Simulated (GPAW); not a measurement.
# MgS (Niningerite): convergence and level of theory in optics

How far do the settings move the optical read-outs of MgS (Niningerite)?

Program: GPAW 26.7.0. Level of theory: DFT, PBE, plane-wave PAW (GPAW data sets), scalar-relativistic, RPA, optical limit. Results are calculated unless marked as measured.

**1. Starting point**

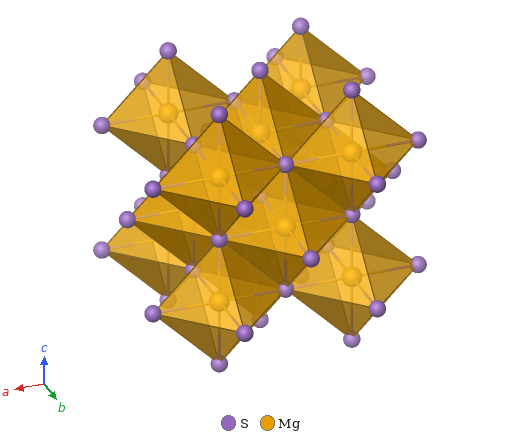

Start, viewed from a free direction; sulfur purple, magnesium orange. This picture shows the conventional cell, with its axes. Some periodic images of atoms are drawn too.

**2. Ground state**

First the ground state: is it a metal or has it a gap?

This step: DFT, PBE, plane-wave PAW (GPAW data sets), scalar-relativistic, ground state (GPAW 26.7.0).

File gs.py:

```python
from ase import Atoms
from ase.dft.bandgap import bandgap
from gpaw import GPAW, PW, FermiDirac

atoms = Atoms(['S', 'Mg'],
              cell=[[0.000000000000, 2.601650000000, 2.601650000000],
                    [2.601650000000, 0.000000000000, 2.601650000000],
                    [2.601650000000, 2.601650000000, 0.000000000000]],
              scaled_positions=[[0.500000000000, 0.500000000000, 0.500000000000],
                                [0.000000000000, 0.000000000000, 0.000000000000]],
              pbc=[True, True, True])
atoms.calc = GPAW(mode=PW(500), xc='PBE', kpts={'size': (7, 7, 7), 'gamma': True},
                  occupations=FermiDirac(0.05), maxiter=150, txt='gs.txt')
print('energy (eV)', atoms.get_potential_energy())
print('Fermi level (eV)', atoms.calc.get_fermi_level())
print('valence electrons', atoms.calc.get_number_of_electrons())
print('gap (eV)', bandgap(atoms.calc, output=None)[0])
print('direct gap (eV)', bandgap(atoms.calc, direct=True, output=None)[0])
atoms.calc.write('gs.gpw')
```

On the command line:

```
> OMP_NUM_THREADS=1 python gs.py
```

Numbers of over 12 decimals in the logs are rounded to 6 here.

Log:

```text
__  _  _
 | _ |_)|_||  |
 |__||  | ||/\| - 26.7.0

Versions:
  Python: 3.12.14
  ASE:    3.29.0
  Numpy:  2.5.5
  Scipy:  1.18.1
  Libxc:  7.0.0

Input parameters:
  mode=PW(ecut=500.0),
  kpts=MonkhorstPack(size=(7, 7, 7), gamma=True),
  maxiter=150,
  occupations=Occupations(name='fermi-dirac', width=0.05, fixmagmom=False),
  xc=XC(name='PBE')

Diagonalizing LCAO Hamiltonian
Converting LCAO to pw mode

[...]
|         10 |        17.891 |     0.000 |
|         11 |        17.891 |     0.000 |

Gap: 3.007 eV
Transition (v -> c):
  (s=0, k=0, n=7, [0.00, 0.00, 0.00]) -> (s=0, k=16, n=8, [0.43, 0.43, 0.00])
Direct/indirect transitions are different
Direct gap: 3.724 eV
Transition at: (s=0, k=0, n=7, [0.00, 0.00, 0.00])

--- standard output ---
energy (eV) -8.590969
Fermi level (eV) 5.863697
valence electrons 16.0
gap (eV) 3.007050
direct gap (eV) 3.724336
[key lines of the parts left out:]
Converged in 8 steps
Free energy:      -8.590969
dipole moment: (-7.470902, -7.470902, -7.470902)  # |e|*Ang
```

Wall time 4.5 s (1 thread of Arm Neoverse V1, shared host); peak memory 0.13 GiB.

Read-outs, printed or worked out from the files:

```
energy                 : -8.591 eV
Fermi energy           : 5.864 eV
gap on the k-mesh      : 3.007 eV
direct gap on the mesh : 3.724 eV
electrons              : 16
```

There is a gap, 3.01 eV on this mesh (points off the mesh can give less), so no carriers' term is needed.

**3. Bands for the response**

At the fixed density, many empty bands are solved on the mesh of the response, since the spectrum sums over them.

This step: DFT, PBE, plane-wave PAW (GPAW data sets), scalar-relativistic, bands at fixed density (GPAW 26.7.0).

File nscf.py:

```python
from ase.dft.bandgap import bandgap
from gpaw import GPAW, FermiDirac

calc = GPAW('gs.gpw').fixed_density(kpts={'size': (12, 12, 12), 'gamma': True}, nbands=34, convergence={'bands': 28},
                                    occupations=FermiDirac(0.001), txt='nscf.txt')
print('gap (eV)', bandgap(calc, output=None)[0])
print('direct gap (eV)', bandgap(calc, direct=True, output=None)[0])
print('top band over the Fermi level (eV)', min(calc.get_eigenvalues(kpt=k)[27] for k in range(len(calc.get_ibz_k_points()))) - calc.get_fermi_level())
calc.write('full.gpw', mode='all')
```

On the command line:

```
> OMP_NUM_THREADS=1 python nscf.py
```

Log:

```text
Diagonalizing LCAO Hamiltonian
Converting LCAO to pw mode
convergence criteria:
- Maximum integral of absolute [eigenst]ate change: 4e-08 eV^2 / valence electron
maximum number of iterations: 150

SCF iterations
|iter     |      energy | eigst |  dens |
|iter:   1||             | +3.23 |       |
|iter:   2||             | +1.71 |       |
|iter:   3||             | -0.00 |       |
[...]
|iter:   7||             | -5.63 |       |
|iter:   8||             | -6.68 |       |
|iter:   9||             | -7.59c|       |
SCF steps: 9
  __  _  _
 | _ |_)|_||  |
 |__||  | ||/\| - 26.7.0

Versions:
  Python: 3.12.14
  ASE:    3.29.0
  Numpy:  2.5.5
  Scipy:  1.18.1
  Libxc:  7.0.0

Input parameters:
  mode=PW(ecut=500.0),
  convergence={'bands': 28},
  gpts=array([20, 20, 20]),
  kpts=MonkhorstPack(size=(12, 12, 12), gamma=True),
  maxiter=150,
  nbands=34,
  occupations=Occupations(name='fermi-dirac', width=0.001, fixmagmom=False),
  parallel={},
  xc=XC(name='PBE')

--- standard output ---
gap (eV) 2.793744
direct gap (eV) 3.724336
top band over the Fermi level (eV) 28.393500
```

Elapsed: 32 s, on 1 thread; peak memory 0.18 GiB.

Numbers from this step:

| Quantity | Value |
| --- | --- |
| gap on the k-mesh | 2.794 eV |

**4. Dielectric function, RPA**

Transitions between filled and empty bands, summed over the zone, give the optical response, so mesh, band count and broadening shape it.

The induced potential is part of this response.

This step: DFT, PBE, plane-wave PAW (GPAW data sets), scalar-relativistic, RPA, optical limit (GPAW 26.7.0).

File df.py:

```python
from gpaw.response.df import DielectricFunction

df = DielectricFunction('full.gpw', frequencies={'type': 'nonlinear', 'domega0': 0.03, 'omega2': 8},
                        ecut=60,
                        eta=0.1,
                        nbands=28,
                        txt='df.txt')
for direction in ['x']:
    df.get_dielectric_function(xc='RPA', direction=direction, filename=f'df_{direction}.csv')
```

On the command line:

```
> OMP_NUM_THREADS=1 python df.py
```

Log:

```text
Using integrator: PointIntegrator
NonLinearFrequencyDescriptor(from 0.000 to 110.490 eV, 549 points)
Nonperiodic BCs:  [False False False]
Using integrator: PointIntegrator
NonLinearFrequencyDescriptor(from 0.000 to 110.490 eV, 549 points)
Nonperiodic BCs:  [False False False]

Calculating chi0 body with:
    Ground state adapter containing:
    Number of spins: 1
    Number of kpoints: 1728
    Number of irreducible kpoints: 72
    Number of completely occupied states: 8
    Number of partially occupied states: 8

    Linear response parametrization:
    q_c: [0.0, 0.0, 0.0]
[...]
Calculating chi0 optical extensions with:
    Ground state adapter containing:
    Number of spins: 1
    Number of kpoints: 1728
    Number of irreducible kpoints: 72
    Number of completely occupied states: 8
    Number of partially occupied states: 8

    Linear response parametrization:
    Number of frequency points: 549
    Planewave cutoff: 60.0
    Number of bands: 28
    Number of planewaves: 27
    Broadening (eta): 0.1
Integrating chi0 head and wings.

Symmetries of q_c:
    Direct symmetries (Uq -> q): 48
    Indirect symmetries (TUq -> q): 0
In total 48 allowed symmetries.

72 groups of equivalent kpoints. 95.833333% reduction.

Integral kind: spectral function wings
```

Run time: 7.3 s. Hardware: 1 thread; peak memory 0.22 GiB.

This step gave:

| Quantity | Value |
| --- | --- |
| electronic dielectric constant ε∞, mean over x, y and z (by symmetry where fewer were run) | 5.011 |
| main peak of Im epsilon, first axis | 6.245 eV |
| centre of weight of the strongest loss peak in the window | 17.65 eV |

The Im ε, E ∥ x has structure finer than the step of the table below, so its rows give means over 1 eV, whole bins alone (the curve runs from 0 to 21.9 eV). Peaks (eV: height): 6.2: 14.9, 8.6: 7.10.

Values under the direct gap are tails of Lorentzian lines. Table of Im ε, E ∥ x by photon energy; means over each step:

```csv
photon energy (eV),"Im ε, E ∥ x"
1,0.0196
2,0.0480
3,0.116
4,0.776
5,4.70
6,11.4
7,6.18
8,5.62
9,4.66
10,3.10
11,2.41
12,1.77
13,1.44
14,0.853
15,0.673
16,0.422
17,0.375
18,0.316
19,0.293
20,0.302
21,0.252
```

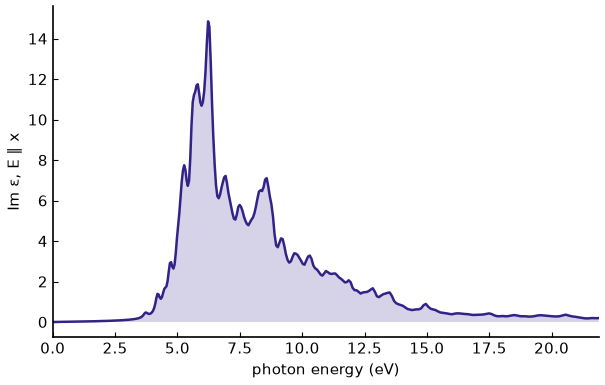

Im ε, E ∥ x against photon energy.

**5. ALDA kernel**

The adiabatic LDA kernel adds short-range exchange and correlation to the response; in crystals it binds no excitons.

This step: DFT, PBE, plane-wave PAW (GPAW data sets), scalar-relativistic, linear-response TDDFT with the ALDA kernel, optical limit (GPAW 26.7.0).

df.py: that of step 4 with these lines changed.

```diff
@@ -8,2 +8,2 @@
 for direction in ['x']:
-    df.get_dielectric_function(xc='RPA', direction=direction, filename=f'df_{direction}.csv')
+    df.get_dielectric_function(xc='ALDA', direction=direction, filename=f'df_{direction}.csv')
```

On the command line:

```
> OMP_NUM_THREADS=1 python df.py
```

Log:

```text
Using integrator: PointIntegrator
NonLinearFrequencyDescriptor(from 0.000 to 110.490 eV, 549 points)
Nonperiodic BCs:  [False False False]
Using integrator: PointIntegrator
NonLinearFrequencyDescriptor(from 0.000 to 110.490 eV, 549 points)
Nonperiodic BCs:  [False False False]

Calculating chi0 body with:
    Ground state adapter containing:
    Number of spins: 1
    Number of kpoints: 1728
    Number of irreducible kpoints: 72
    Number of completely occupied states: 8
    Number of partially occupied states: 8

    Linear response parametrization:
    q_c: [0.0, 0.0, 0.0]
[...]
Calculating chi0 optical extensions with:
    Ground state adapter containing:
    Number of spins: 1
    Number of kpoints: 1728
    Number of irreducible kpoints: 72
    Number of completely occupied states: 8
    Number of partially occupied states: 8

    Linear response parametrization:
    Number of frequency points: 549
    Planewave cutoff: 60.0
    Number of bands: 28
    Number of planewaves: 27
    Broadening (eta): 0.1
Integrating chi0 head and wings.

Symmetries of q_c:
    Direct symmetries (Uq -> q): 48
    Indirect symmetries (TUq -> q): 0
In total 48 allowed symmetries.

72 groups of equivalent kpoints. 95.833333% reduction.

Integral kind: spectral function wings
```

It took 7.8 s on 1 thread; peak memory 0.38 GiB.

Numbers from this step:

```
electronic dielectric constant ε∞, mean over x, y and z (by symmetry where fewer were run) : 5.233
main peak of Im epsilon, first axis                                                        : 6.224 eV
centre of weight of the strongest loss peak in the window                                  : 17.77 eV
```

The Im ε has structure finer than the step of the table below, so its rows give means over 2 eV, whole bins alone (the curve runs from 0 to 21.9 eV). Peaks (eV: height): base run 6.2: 14.9, 8.6: 7.10; ALDA kernel 6.2: 15.4, 8.5: 7.49.

The runs together. Table of Im ε by photon energy; means over each step:

```csv
photon energy (eV),base run,ALDA kernel
2,0.0518,0.0563
4,1.10,1.23
6,9.05,9.73
8,5.64,5.93
10,3.08,3.13
12,1.86,1.79
14,0.943,0.851
16,0.462,0.426
18,0.328,0.316
20,0.298,0.284
```

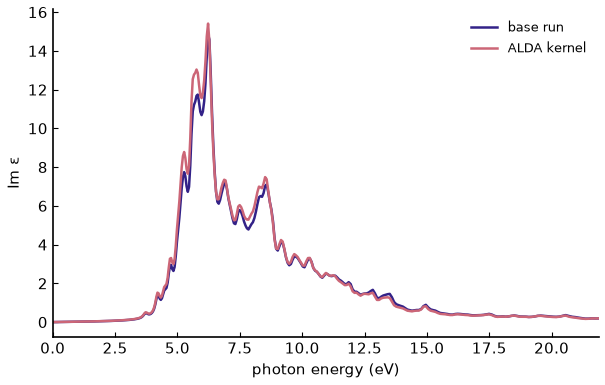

Im ε, plotted against photon energy.

ε∞ goes from 5.01 to 5.23, the main peak goes from 6.25 to 6.22 eV and the centre of weight of the strongest loss peak goes from 17.7 to 17.8 eV, at about the same cost with the bands' step included (this step alone took 7.8 s, against 7.3 s).

**6. Outcome**

| Property | Result |
| --- | --- |
| electronic dielectric constant ε∞, mean over x, y and z (by symmetry where fewer were run) (RPA) | 5.01 |
| main peak of Im epsilon, first axis | 6.25 eV |
| centre of weight of the strongest loss peak in the window, first axis | 17.7 eV |

**Reading.** ε∞ moves in “ALDA kernel” (+4 %). On the mesh the gap is 2.79 eV and the least direct gap 3.72 eV, so on this mesh the band edges lie at different points. In the base spectrum excitons and phonon-assisted transitions are missing; PBE gaps are as a rule too small, which pulls the onset down and ε∞ up. The sum runs over mesh points, so small or evenly spaced maxima can still be ripples of the mesh.

[Machine, clock and banner lines and Python warnings are left out of the logs.]

[Logs are printed without paths, hosts, clocks, repeated set-up lines and the standing remarks that a program may print on its own settings, such as how far it seeks lower states.]

[Hosts, paths, dates, database ids (printed as entryN), source tags and the programs' standing remarks are cut or masked in the printed files.]
